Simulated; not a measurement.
# The crystal structure of CaC₂

CaC₂ (space group P1̄, No. 2), a = 3.866 Å, b = 3.875 Å, c = 4.106 Å, α = 65.2°, β = 62.0° and γ = 90.0°. This is the relaxed structure, by r²SCAN.

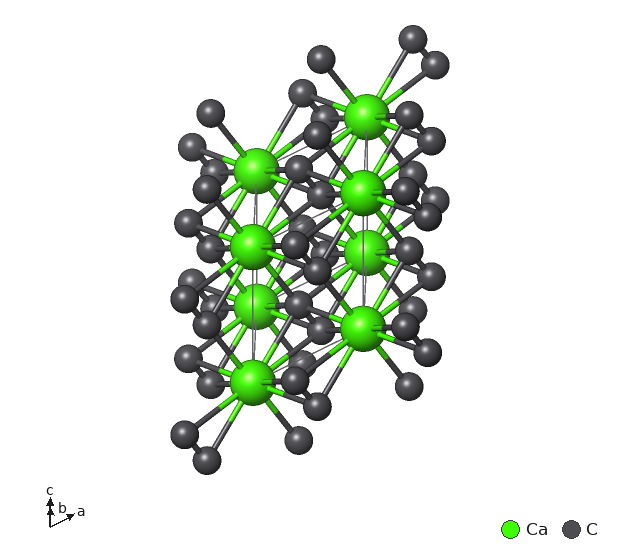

The frame is the conventional cell. Atoms beyond the cell are drawn where they complete the neighbours of those inside.

Each Ca has ten C neighbours, two at 2.57 Å and eight at 2.75–2.87 Å. Each C is bound to one C and five Ca. Taken together, the bonds run through the whole crystal in three dimensions.

The conventional cell holds 1 formula unit in 47.8 Å³, which makes a density of 2.23 g/cm³. The structure is taken as given: this run doesn't tell whether it is the form that the compound takes at room conditions.

Cost of the run (cell relaxation, r2SCAN, CaC2, 9 atoms, k-mesh 6×6×6, cutoff 500 eV): 13 min of wall time on 4 threads of Arm Neoverse V2, shared host.
